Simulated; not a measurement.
**CH₃AlClGa: reading failed and doubtful runs**

3 inputs were typed for CH₃AlClGa. Each is run as it stands; the log then has to tell whether the result can be used.

Program: an electronic-structure code, Gaussian basis. Level of theory: the settings change from run to run. These are calculated values, not measurements.

## Step 1: The relaxed structure

The geometry comes from an earlier relaxation with PBE0-D4 in a triple-zeta def2 set; it is a stationary point, not always the lowest conformer.

SMILES `[Cl][Al]1[CH2][GaH]1`, 7 atoms, charge 0, spin multiplicity 1.

Atoms are counted from 1 here; the program's logs count them from 0.

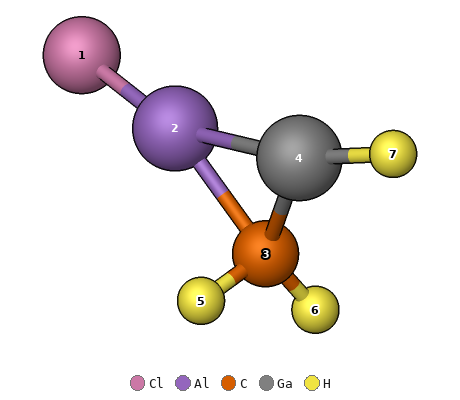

The geometry (chlorine pink, aluminium purple, carbon orange, gallium grey, hydrogen yellow); atoms are numbered from 1 in the order of the file.

Coordinates:

```xyz
7
CH3AlClGa
Cl   -2.62194   -1.90179    0.92205
Al   -1.19535   -0.53019    0.21669
C     0.66568   -0.11588    0.49229
Ga    0.15151    0.85540   -1.21761
H     0.43871    0.75016    1.16419
H     1.60277   -0.56943    0.81503
H     0.95859    1.51174   -2.39265
```

## Step 2: Try 1

in.yaml

```yaml
crystal:
  periodic: [false, false, false]
  atoms:
    - {symbol: Cl, position_ang: [-2.621935, -1.901794, 0.922054]}
    - {symbol: Al, position_ang: [-1.195352, -0.530193, 0.216686]}
    - {symbol: C, position_ang: [0.665680, -0.115879, 0.492293]}
    - {symbol: Ga, position_ang: [0.151514, 0.855395, -1.217612]}
    - {symbol: H, position_ang: [0.438712, 0.750158, 1.164190]}
    - {symbol: H, position_ang: [1.602774, -0.569429, 0.815031]}
    - {symbol: H, position_ang: [-2.621935, -1.901794, 0.922054]}
basis:
  gaussian: {orbitals: ANO-RCC-VTZP}
hamiltonian: {xc: {name: HSE06}, pseudopotentials: {relativity: none}}
```

Run with:

```bash
dft run in.yaml --threads 2 --pin off --events-out ev --progress --plain --max-ram 4352MiB
```

What it wrote:

```text
Error: two nuclei lie on one point
```

It took 0.05 s on 2 threads of Intel Xeon 6975P-C, shared host.

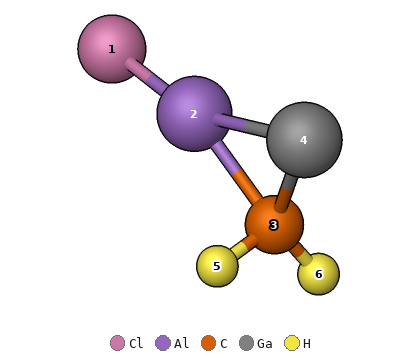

The geometry of this input.

Diagnosis: Refused before any calculation. One atom was put on top of another. The shortest distance is 0.00 Å (Cl1–H7), against 1.09 Å in the relaxed molecule. To mend it, restore the atom's position.

## Step 3: Try 2

in.yaml

```yaml
crystal:
  periodic: [false, false, false]
  atoms:
    - {symbol: Cl, position_ang: [-2.621935, -1.901794, 0.922054]}
    - {symbol: Al, position_ang: [-1.195352, -0.530193, 0.216686]}
    - {symbol: C, position_ang: [0.665680, -0.115879, 0.492293]}
    - {symbol: Ga, position_ang: [0.151514, 0.855395, -1.217612]}
    - {symbol: H, position_ang: [0.438712, 0.750158, 1.164190]}
    - {symbol: H, position_ang: [1.602774, -0.569429, 0.815031]}
    - {symbol: H, position_ang: [0.958595, 1.511741, -2.392653]}
basis:
  gaussian: {orbitals: def2-TZVPD}
hamiltonian: {xc: {name: HF}}
correlation: {active_space: {window: {electrons: 6, orbitals: 2}}}
```

Launched as before.

What it wrote:

```text
Functional definition: HF
  name "HF"
  cite "Fock, Z. Phys. 61, 126 (1930) doi:10.1007/BF01340294"
  parent pbe
  exchange = exact_x
  correlation = 0
1338 factors; integrals over basis functions are off by at most 8.8e-4 eV
mean field evaluation 1: about -72495.8328 eV, gradient 3.6e1 eV
mean field evaluation 2: about -72495.9295 eV, gradient 3.6e1 eV
mean field evaluation 4: about -72499.8237 eV, gradient 3.8e0 eV
mean field evaluation 8: about -72499.9239 eV, gradient 5.2e-1 eV
mean field evaluation 16: about -72499.9267 eV, gradient 2.8e-6 eV
mean field -72499.92665813 eV, -2664.3231624709 hartree, gradient 2.8e-6 eV, S^2 0.000000; 0 other end points of the search recorded, 0 dependent functions left out
reference -72499.92665813 eV, -2664.3231624709 hartree; 35, 35 occupied and 172, 172 virtual orbitals, 1338 factors
Error: 6 electrons in 2 orbitals form no window around the highest filled level of the reference
```

Wall time 2.5 s (2 threads of Intel Xeon 6975P-C, shared host); peak memory 0.52 GiB.

What is wrong: The run stopped with an error. The active space doesn't fit the electrons. To mend it, choose a window whose electrons and orbitals fit the reference.

## Step 4: Try 3

in.yaml

```yaml
crystal:
  periodic: [true, true, true]
  atoms:
    - {symbol: Cl, position_ang: [-2.621935, -1.901794, 0.922054]}
    - {symbol: Al, position_ang: [-1.195352, -0.530193, 0.216686]}
    - {symbol: C, position_ang: [0.665680, -0.115879, 0.492293]}
    - {symbol: Ga, position_ang: [0.151514, 0.855395, -1.217612]}
    - {symbol: H, position_ang: [0.438712, 0.750158, 1.164190]}
    - {symbol: H, position_ang: [1.602774, -0.569429, 0.815031]}
    - {symbol: H, position_ang: [0.958595, 1.511741, -2.392653]}
basis:
  gaussian: {orbitals: def2-SVPD}
hamiltonian: {xc: {name: r2SCAN}, dispersion: d4, pseudopotentials: {relativity: none}}
accuracy: high
output: {forces: true}
```

Launched as before.

What it wrote:

```text
Error: YAML parse error: error: line 2 column 3: crystal: missing field `lattice` (a structure is typed as `lattice` and `atoms`, a molecule's as `atoms` in Å alone, or read from a run's directory, `checkpoint`)
 --> <input>:2:3
  |
1 | crystal:
2 |   periodic: [true, true, true]
  |   ^ crystal: missing field `lattice` (a structure is typed as `lattice` and `atoms`, a molecule's as `atoms` in Å alone, or read from a run's directory, `checkpoint`)
3 |   atoms:
4 |     - {symbol: Cl, position_ang: [-2.621935, -1.901794, 0.922054]}
  |
```

Run time: 0.05 s. Hardware: 2 threads of Intel Xeon 6975P-C, shared host.

What is wrong: The program refused the input. The molecule is marked periodic without a cell. Fix: set periodic to false, or give a lattice.

## Step 5: How the tries ended

```csv
try,level,ended,cause,time
1,HSE06/ANO-RCC-VTZP,refused,one atom was put on top of another,0.05 s
2,HF/def2-TZVPD,stopped by an error,the active space doesn't fit the electrons,2.5 s
3,r2SCAN/def2-SVPD,refused,the molecule is marked periodic without a cell,0.05 s
```

In words: 2 refused, 1 stopped by an error. A refusal costs next to no computing time.
